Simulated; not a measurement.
**Run report: AlHOF$_{2}$, single-point calculation**

The run: single-point calculation of AlHOF$_{2}$. Method and program: RKS PBE-D4/def2-TZVPP.

The geometry comes from this level: PBE0-D4/def2-TZVP.

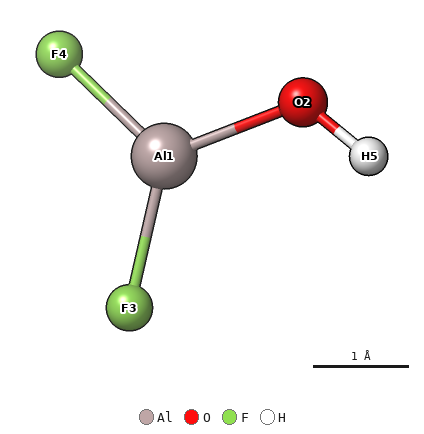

**Figure 1.** The structure as given in the input (ball-and-stick view, seen at a tilt; atoms are numbered from 1 in the order of the input). Sticks mark near contacts. Bond lengths as drawn: Al–F 1.63 to 1.64 Å, Al–O 1.67 Å and H–O 0.96 Å.

Input file:
```yaml
crystal:
  periodic: [false, false, false]
  atoms:
    - {symbol: Al, position_ang: [-0.232088, 1.043793, -0.475875]}
    - {symbol: O, position_ang: [0.967301, 0.317743, -1.391259]}
    - {symbol: F, position_ang: [-1.824856, 0.845823, -0.802444]}
    - {symbol: F, position_ang: [0.195059, 1.984188, 0.789180]}
    - {symbol: H, position_ang: [0.791838, -0.243853, -2.144120]}
basis:
  gaussian: {orbitals: def2-TZVPP}
hamiltonian: {xc: pbe, dispersion: d4}
```

Launched with:
```bash
dft run in.yaml --threads 8 --pin off --events-out ev --progress --plain --max-ram 19148MiB
```

Log:
```
Functional definition: PBE
  name "PBE"
  cite "Perdew, Burke & Ernzerhof, Phys. Rev. Lett. 77, 3865 (1996) doi:10.1103/PhysRevLett.77.3865"
  parent pbe
  parameter kappa = 0.804
  parameter beta = 0.06672455060314922
  exchange = pbe_x(kappa = kappa, mu = beta*pi^2/3)
  correlation = pbe_c(beta = beta)
791 factors; their error is unknown
mean field evaluation 1: about -14081.0832 eV, gradient 8.7e1 eV
mean field evaluation 2: about -14020.7550 eV, gradient 1.9e2 eV
mean field evaluation 4: about -14091.6427 eV, gradient 2.3e1 eV
mean field evaluation 8: about -14092.3411 eV, gradient 1.9e-1 eV
mean field evaluation 16: about -14092.3352 eV, gradient 5.2e-5 eV
mean field -14092.33518330 eV, -517.8837658583 hartree, gradient 5.2e-5 eV, S^2 0.000000; 0 other end points of the search recorded, 0 dependent functions left out
reference -14092.33522325 eV, -517.8837673267 hartree; 20, 20 occupied and 129, 129 virtual orbitals, 791 factors
Total energy: -14092.40400409 eV, -517.8862949758 hartree
```

Key numbers:

| quantity | value |
| --- | --- |
| outcome | converged |
| total energy | −14092.4040 eV |
| mean-field energy | −14092.3352 eV |
| dispersion energy | −0.0688 eV |
| SCF solution under orbital rotations | stable |
| hardware | 8 threads of Intel Xeon, 31 GiB of memory available, shared host |
| peak memory | 0.5 GiB |

The PBE-D4/def2-TZVPP run behind this (5 atoms in its input) took 0.3 s on 8 threads of Intel Xeon Platinum 8488C. The machine was shared with other jobs. The program was a development build.
